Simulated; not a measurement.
Geometry relaxation, with input and output: Mo12Si (part 1 of 2)

The run: geometry relaxation of Mo12Si (slab, 13 atoms in the cell). Method and program: DFT PBE, scalar-relativistic, plane waves, PAW, PAW set soft_1, no spin polarisation.

The structure derives from an entry of the Crystallography Open Database. The input holds or restrains some coordinates. Forces given for the steps count only the free coordinates. Figures and captions count atoms from 1; the log counts them from 0 in places.

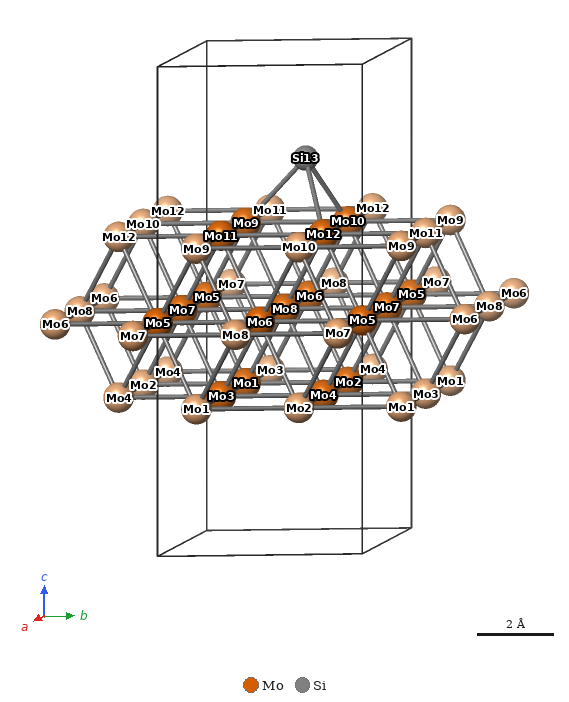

Fig. 1: The starting structure (ball-and-stick view of the cell of the calculation, with the vacuum cut short, seen slightly off an axis; neighbours outside the cell are drawn fainter; atoms are numbered from 1 in the order of the input). An atom can appear more than once, as a periodic image.

## Input file
```yaml
crystal:
  lattice:
    - [5.4740909335, 0.0, 0.0]
    - [-1.8246969778, 5.1610224265, 0.0]
    - [0.0, 0.0, 19.8082441207]
  atoms:
    - { symbol: Mo, position: [0.25, 0.25, 0.2019361219] }
    - { symbol: Mo, position: [0.25, 0.75, 0.2019361219] }
    - { symbol: Mo, position: [0.75, 0.25, 0.2019361219] }
    - { symbol: Mo, position: [0.75, 0.75, 0.2019361219] }
    - { symbol: Mo, position: [0.0, 0.0, 0.3106875864] }
    - { symbol: Mo, position: [0.0, 0.5, 0.3106875864] }
    - { symbol: Mo, position: [0.5, 0.0, 0.3106875864] }
    - { symbol: Mo, position: [0.5, 0.5, 0.3106875864] }
    - { symbol: Mo, position: [0.25, 0.25, 0.4194336494] }
    - { symbol: Mo, position: [0.25, 0.75, 0.4194336494] }
    - { symbol: Mo, position: [0.75, 0.25, 0.4194336494] }
    - { symbol: Mo, position: [0.75, 0.75, 0.4194336494] }
    - { symbol: Si, position: [0.4166666667, 0.5833333333, 0.5115547857] }
basis:
  ecutwfc: 420
kpoints:
  mp_grid: { grid: [5, 5, 1] }
hamiltonian:
  xc: pbe
  pseudopotentials: { kind: paw, paw: { folder: soft_1 } }
scf:
  occupations: { method: gaussian, width: 0.1 }
output:
  forces: true
  eigenvalues: true
relax:
  adjacent_minimum: "off"
  f_tol: 0.025
  max_steps: 16
  constraints:
    - { sites: [0, 1, 2, 3, 4, 5, 6, 7, 8, 9, 10, 11] }
    - { sites: [12], fix: xy }
efield:
  axis: 3
  dipole_correction: true
  ramp_width: 0.04
```

Machine: 4 threads of Arm Neoverse V2, 24 GiB of memory available, shared host.

Run as:
```bash
dft run input.yaml --threads 4 --pin off --max-ram 12288MiB --backend cpu --events-out ev --progress --plain --runs-dir out
```

## Log
```
Engine: dft, aarch64-unknown-linux-gnu
Pseudopotentials: kind: paw
Pseudopotential: Mo, paw, valence charge 14, recommended cutoff 420 eV (normal), [file]
Pseudopotential: Si, paw, valence charge 4, recommended cutoff 420 eV (normal), [file]
Functional definition: PBE
  parameter kappa = 0.804
  parameter beta = 0.06672455060314922
  exchange = pbe_x(kappa = kappa, mu = beta*pi^2/3)
  correlation = pbe_c(beta = beta)
Crystal: 13 atoms, lattice volume = 559.621 Å³
Basis set: ecut = 420 eV, 10923 PW (Γ), exchange–correlation on 80×80×270 points (8 copies of the dense FFT grid, shifted against one another)
Bands: 104, of which v1, the nominal top of the filled ones, is band 86 counted from 1 (85 counted from 0)
Symmetry: 2 space group operations
Space group: Cm (ITA 8), of the structure as read, at distance tolerance 8.2e-5 Å
k-points: 9 of 25 (time reversal used)
Non-local potential: Mo, projectors of the file, l = 0: 3, l = 1: 2, l = 2: 2, l = 3: 1
Non-local potential: Si, projectors of the file, l = 0: 2, l = 1: 2, l = 2: 1
PAW form: soft (Blöchl's): semilocal exchange-correlation on the pseudo side does not see the compensation charge
PAW one-centre angular grid: Mo, 590 points (default); XC on 64 Gauss nodes
PAW one-centre angular grid: Si, 110 points (default); XC on 64 Gauss nodes
Initial density: superposition of atomic densities (neutral atoms: chi_scale 0, normalization atom)
Initial wavefunctions: pseudopotential atomic-orbital guess
Functional: x = pbe(κ = 0.804, μ = 0.2195149727645171), c = pbe(β = 0.06672455060314922)
SCF iter   1: F=—  HF=-60108.205746 eV  |F-HF|=—  |Δ(HF+E_count)|=         —  Δρ=6.13e-2  dr2=5.26e1  ethr=3.10e-3  p=0.000 e·Å  D=1.91e-7 V/Å  ΔV_dip=-0.00 eV  dr2_dipole=5.63e0  V_vac-E_F(+/−)=6.20/6.20 eV  ⟨swp⟩=9.6  Hψ=4617  notcnv=0
efield: sawtooth ramp at fractional position 0.8367 (placed from the atoms, in the widest stretch of the axis that holds none; the zero of the levels goes with the place), width 0.0400; the density the first Hamiltonian is built on has a dipole p = 0.000 e·Å; the dipole correction subtracts the counter field D = 1.91e-7 V/Å, which shifts the + side's vacuum level by -0.00 eV against the − side's; the planar-averaged density in the ramp window peaks in size at 6.9e-7 e/Å³
preconditioner: auto → LDOS  [metal: Δε(μ)=0.009 eV  Ē_g=4.327 eV  σ=0.100 eV  W_gap=0.05  n_scr=94 (ndim 8)  ℏωp=13.7 eV  f_vac=0.536  D(μ)=14.59/eV (n_scr^D=88)  β→1.0]
SCF iter   2: F=—  HF=-60101.995251 eV  |F-HF|=—  |Δ(HF+E_count)|=    6.21e0  Δρ=4.24e-2  dr2=2.02e1  ethr=3.10e-3  p=0.011 e·Å  D=3.62e-3 V/Å  ΔV_dip=-0.07 eV  dr2_dipole=1.96e0  V_vac-E_F(+/−)=4.92/4.99 eV  ⟨swp⟩=4.0  Hψ=2421  notcnv=0  defer=72
SCF iter   3: F=—  HF=-60098.881206 eV  |F-HF|=—  |Δ(HF+E_count)|=    3.11e0  Δρ=8.46e-3  dr2=8.05e-1  ethr=3.10e-3  p=-0.026 e·Å  D=-8.56e-3 V/Å  ΔV_dip=0.17 eV  dr2_dipole=1.80e-2  V_vac-E_F(+/−)=5.25/5.08 eV  ⟨swp⟩=3.1  Hψ=2308  notcnv=0  defer=70
SCF iter   4: F=—  HF=-60098.762663 eV  |F-HF|=—  |Δ(HF+E_count)|=   1.19e-1  Δρ=3.10e-3  dr2=1.09e-1  ethr=4.68e-4  p=-0.029 e·Å  D=-9.34e-3 V/Å  ΔV_dip=0.19 eV  dr2_dipole=2.64e-4  V_vac-E_F(+/−)=5.05/4.87 eV  ⟨swp⟩=2.3  Hψ=1578  notcnv=0  defer=70
SCF iter   5: F=—  HF=-60098.746292 eV  |F-HF|=—  |Δ(HF+E_count)|=   1.64e-2  Δρ=1.07e-3  dr2=1.02e-2  ethr=6.37e-5  p=-0.039 e·Å  D=-1.26e-2 V/Å  ΔV_dip=0.25 eV  dr2_dipole=2.98e-5  V_vac-E_F(+/−)=5.02/4.77 eV  ⟨swp⟩=3.0  Hψ=1690  notcnv=0  defer=70
SCF iter   6: F=—  HF=-60098.748093 eV  |F-HF|=—  |Δ(HF+E_count)|=   1.80e-3  Δρ=4.11e-4  dr2=1.72e-3  ethr=5.91e-6  p=-0.043 e·Å  D=-1.38e-2 V/Å  ΔV_dip=0.27 eV  dr2_dipole=8.26e-6  V_vac-E_F(+/−)=4.99/4.72 eV  ⟨swp⟩=2.4  Hψ=1436  notcnv=0  defer=70
SCF iter   7: F=—  HF=-60098.748455 eV  |F-HF|=—  |Δ(HF+E_count)|=   3.62e-4  Δρ=1.34e-4  dr2=1.77e-4  ethr=9.99e-7  p=-0.046 e·Å  D=-1.48e-2 V/Å  ΔV_dip=0.29 eV  dr2_dipole=1.30e-5  V_vac-E_F(+/−)=4.98/4.68 eV  ⟨swp⟩=2.1  Hψ=1232  notcnv=0  defer=70
SCF iter   8: F=—  HF=-60098.748511 eV  |F-HF|=—  |Δ(HF+E_count)|=   5.63e-5  Δρ=7.46e-5  dr2=6.62e-5  ethr=1.03e-7  p=-0.048 e·Å  D=-1.54e-2 V/Å  ΔV_dip=0.31 eV  dr2_dipole=1.02e-7  V_vac-E_F(+/−)=4.97/4.67 eV  ⟨swp⟩=3.1  Hψ=1714  notcnv=0  defer=70
SCF iter   9: F=-60098.748515 eV  HF=-60098.748514 eV  |F-HF|=7.33e-7  |Δ(HF+E_count)|=   2.63e-6  Δρ=2.05e-5  dr2=3.76e-6  ethr=9.08e-9  p=-0.048 e·Å  D=-1.56e-2 V/Å  ΔV_dip=0.31 eV  dr2_dipole=4.89e-10  V_vac-E_F(+/−)=4.97/4.66 eV  ⟨swp⟩=14.3  Hψ=5077  notcnv=0
SCF 1 converged in 9 iterations: F = -60098.748515 eV  dr2 = 3.76e-6
  greatest PAW one-centre occupation: 0.999 electrons in one spin orbital (limit 2), on the Mo atom at site 4 (counted from 0), in its partial waves of l = 0
relax step   1: F+E_penalty+E_count = -60098.74851461 eV  Δ(F+E_penalty+E_count) = +0.000e0 eV  max|allowed force component| = 7.898e-1 eV/Å  Δτ_max = 0.0000 Å  (9 SCF iters, dr2 threshold 1.56e-5 eV, accepted)
Initial density: handed on by an earlier stage of this run
Initial wavefunctions: those handed on with the density
iter 1 solved again at ethr=4.30e-5 eV; its pass at ethr=3.10e-3 eV (dr2=7.39e-2 eV) is discarded
SCF iter   1: F=—  HF=-60098.779075 eV  |F-HF|=—  |Δ(HF+E_count)|=         —  Δρ=1.44e-3  dr2=7.14e-2  ethr=4.30e-5  p=-0.048 e·Å  D=-1.56e-2 V/Å  ΔV_dip=0.31 eV  dr2_dipole=1.30e-2  V_vac-E_F(+/−)=4.96/4.66 eV  ⟨swp⟩=2.0  Hψ=2514  notcnv=0  defer=64
efield: sawtooth ramp at fractional position 0.8367 (handed on by an earlier solve), width 0.0400; the density the first Hamiltonian is built on has a dipole p = -0.048 e·Å; the dipole correction subtracts the counter field D = -1.56e-2 V/Å, which shifts the + side's vacuum level by +0.31 eV against the − side's; the planar-averaged density in the ramp window peaks in size at 4.8e-6 e/Å³
preconditioner: auto → LDOS  [metal: Δε(μ)=0.030 eV  Ē_g=3.816 eV  σ=0.100 eV  W_gap=0.17  n_scr=94 (ndim 8)  ℏωp=13.7 eV  f_vac=0.544  D(μ)=11.72/eV (n_scr^D=66)  β→1.0]
SCF iter   2: F=—  HF=-60098.778911 eV  |F-HF|=—  |Δ(HF+E_count)|=   1.64e-4  Δρ=1.31e-3  dr2=4.07e-2  ethr=4.15e-5  p=-0.055 e·Å  D=-1.78e-2 V/Å  ΔV_dip=0.35 eV  dr2_dipole=4.57e-3  V_vac-E_F(+/−)=5.02/4.66 eV  ⟨swp⟩=2.2  Hψ=1217  notcnv=0  defer=64
SCF iter   3: F=—  HF=-60098.774198 eV  |F-HF|=—  |Δ(HF+E_count)|=   4.71e-3  Δρ=1.63e-4  dr2=2.30e-4  ethr=2.37e-5  p=-0.053 e·Å  D=-1.70e-2 V/Å  ΔV_dip=0.34 eV  dr2_dipole=1.83e-8  V_vac-E_F(+/−)=5.00/4.66 eV  ⟨swp⟩=2.1  Hψ=1215  notcnv=0  defer=64
SCF iter   4: F=—  HF=-60098.774439 eV  |F-HF|=—  |Δ(HF+E_count)|=   2.41e-4  Δρ=8.99e-5  dr2=1.41e-4  ethr=1.33e-7  p=-0.053 e·Å  D=-1.71e-2 V/Å  ΔV_dip=0.34 eV  dr2_dipole=7.66e-8  V_vac-E_F(+/−)=5.00/4.66 eV  ⟨swp⟩=3.0  Hψ=1965  notcnv=0  defer=62
SCF iter   5: F=-60098.774416 eV  HF=-60098.774429 eV  |F-HF|=1.31e-5  |Δ(HF+E_count)|=   9.57e-6  Δρ=3.13e-5  dr2=1.76e-5  ethr=2.27e-8  p=-0.053 e·Å  D=-1.71e-2 V/Å  ΔV_dip=0.34 eV  dr2_dipole=7.86e-7  V_vac-E_F(+/−)=5.00/4.66 eV  ⟨swp⟩=11.0  Hψ=4728  notcnv=0
SCF 2 converged in 5 iterations: F = -60098.774416 eV  dr2 = 1.76e-5
relax step   2: F+E_penalty+E_count = -60098.77441623 eV  Δ(F+E_penalty+E_count) = -2.590e-2 eV  max|allowed force component| = 7.330e-2 eV/Å  Δτ_max = 0.0611 Å  (5 SCF iters, dr2 threshold 3.90e-5 eV, accepted)
SCF iter   1: F=—  HF=-60098.774352 eV  |F-HF|=—  |Δ(HF+E_count)|=         —  Δρ=1.40e-4  dr2=7.15e-4  ethr=5.21e-6  p=-0.053 e·Å  D=-1.71e-2 V/Å  ΔV_dip=0.34 eV  dr2_dipole=1.47e-4  V_vac-E_F(+/−)=5.00/4.66 eV  ⟨swp⟩=2.0  Hψ=1333  notcnv=0
efield: sawtooth ramp at fractional position 0.8367 (handed on by an earlier solve), width 0.0400; the density the first Hamiltonian is built on has a dipole p = -0.053 e·Å; the dipole correction subtracts the counter field D = -1.71e-2 V/Å, which shifts the + side's vacuum level by +0.34 eV against the − side's; the planar-averaged density in the ramp window peaks in size at 4.7e-6 e/Å³
preconditioner: auto → LDOS  [metal: Δε(μ)=0.028 eV  Ē_g=3.816 eV  σ=0.100 eV  W_gap=0.16  n_scr=94 (ndim 8)  ℏωp=13.7 eV  f_vac=0.544  D(μ)=11.86/eV (n_scr^D=66)  β→1.0]
SCF iter   2: F=—  HF=-60098.774345 eV  |F-HF|=—  |Δ(HF+E_count)|=   7.17e-6  Δρ=1.04e-4  dr2=2.65e-4  ethr=4.16e-7  p=-0.054 e·Å  D=-1.74e-2 V/Å  ΔV_dip=0.34 eV  dr2_dipole=3.64e-5  V_vac-E_F(+/−)=5.00/4.66 eV  ⟨swp⟩=2.4  Hψ=1424  notcnv=0
SCF iter   3: F=—  HF=-60098.774326 eV  |F-HF|=—  |Δ(HF+E_count)|=   1.87e-5  Δρ=3.49e-5  dr2=2.83e-5  ethr=1.54e-7  p=-0.053 e·Å  D=-1.73e-2 V/Å  ΔV_dip=0.34 eV  dr2_dipole=2.08e-6  V_vac-E_F(+/−)=5.00/4.66 eV  ⟨swp⟩=2.7  Hψ=1224  notcnv=0
SCF iter   4: F=—  HF=-60098.774697 eV  |F-HF|=—  |Δ(HF+E_count)|=   3.71e-4  Δρ=7.39e-6  dr2=1.00e-6  ethr=1.64e-8  p=-0.053 e·Å  D=-1.73e-2 V/Å  ΔV_dip=0.34 eV  dr2_dipole=2.95e-8  V_vac-E_F(+/−)=5.00/4.66 eV  ⟨swp⟩=3.0  Hψ=1517  notcnv=0
SCF iter   5: F=-60098.774698 eV  HF=-60098.774698 eV  |F-HF|=7.22e-8  |Δ(HF+E_count)|=   2.24e-7  Δρ=2.53e-6  dr2=6.10e-8  ethr=5.81e-11  p=-0.054 e·Å  D=-1.73e-2 V/Å  ΔV_dip=0.34 eV  dr2_dipole=6.77e-9  V_vac-E_F(+/−)=5.00/4.66 eV  ⟨swp⟩=8.8  Hψ=4781  notcnv=0
SCF 3 converged in 5 iterations: F = -60098.774698 eV  dr2 = 6.10e-8
relax step   3: F+E_penalty+E_count = -60098.77469771 eV  Δ(F+E_penalty+E_count) = -2.815e-4 eV  max|allowed force component| = 2.417e-3 eV/Å  Δτ_max = 0.0068 Å  (5 SCF iters, accepted)
```

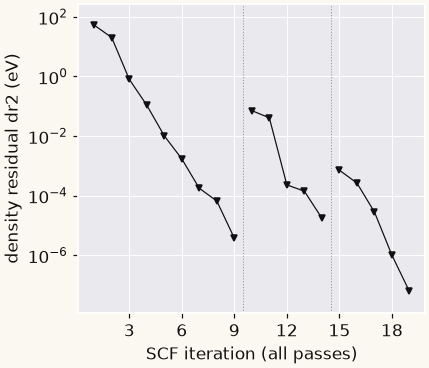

Fig. 2: Convergence of the self-consistent field: density residual dr2 against the SCF iteration. The dotted lines part the SCF passes of the relaxation: geometry steps, rejected trials and re-solves on a re-selected basis. The passes take 9, 5 and 5 iterations.

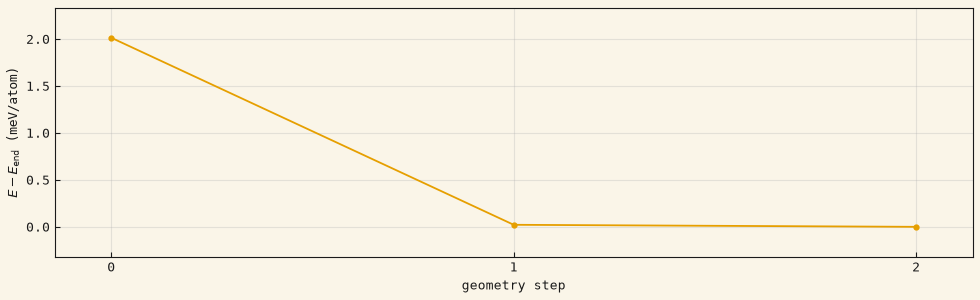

Fig. 3: Progress of the restrained relaxation, step by step (the first geometry is step 0 here and step 1 in the log).

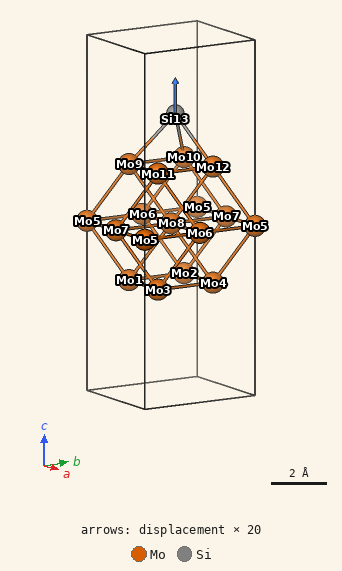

Fig. 4: The starting structure with the displacements as blue arrows, magnified 20 times (ball-and-stick view of the cell of the calculation, with the vacuum cut short, seen slightly off an axis). The atom that moves furthest is Si13 (0.068 Å). Mo stays in place. The lattice vectors keep their values. Distances before and after: Mo10–Si13 2.356 → 2.409 Å, Mo12–Si13 2.526 → 2.576 Å. Over 2 geometry steps the energy falls by 2.0 meV per atom. The largest force component goes from 0.79 to 0.0024 eV/Å. (Atoms are counted from 1 in the order of the input.)

```
SCF converged after 5 iterations
Free energy (F): -60098.774698 eV
Harris-Foulkes:  -60098.774698 eV  (|F-HF|=7.22e-8)
Internal energy: -60098.715313 eV  (E = F + TS)
E sigma→0 (E₀):  -60098.745005 eV
Entropy (-TS):   -0.059385 eV (-4.568 meV/atom)
Fermi energy:    4.285269 eV
Dipole field:    D = -0.017378 V/Å  (p = -0.053744 e·Å, saw-weighted, corrected)
Work function:   Φ+ = 5.0016 eV   Φ− = 4.6574 eV
Levels:          The Fermi level and band energies are counted from a zero that moves with the ramp; work functions are not
--- Per-component energies (eV) ---
  E_band       = -3442.928331
  E_kinetic    = 5092.727871
  E_local      = -150235.690078  (includes V_loc(G=0)·N_el)
  E_nonlocal   = 1810.362077
  E_hartree    = 72240.977461
  E_xc         = -2159.710187
  E_vxc        = -2668.394756  (∫ρ·V_xc dr)
  E_paw        = -39055.055114  (= ΣΔE_a)
  E_vpaw       = -1921.498145  (= ΣTr[D̂ρ^β])
  E_aug_tail   = 0.000641  (compensation charges beyond the density's cutoff)
  E_efield     = 0.000467  (sawtooth field / dipole correction)
  E_vefield    = -2.444807  (∫n·V_field dr)
  E_ewald      = 52207.671549
  E_smearing   = -0.059385  (= −TS)
  E_closure    = -0.000000  (closes the sum)
  Σ components = -60098.774698   (vs F -60098.774698, Δ=0.00e0)
```

The PBE relaxation behind this (13 atoms in its input) needed 40 s of wall time on 4 threads of Arm Neoverse V2. The machine was shared with other jobs. The program was a development build.
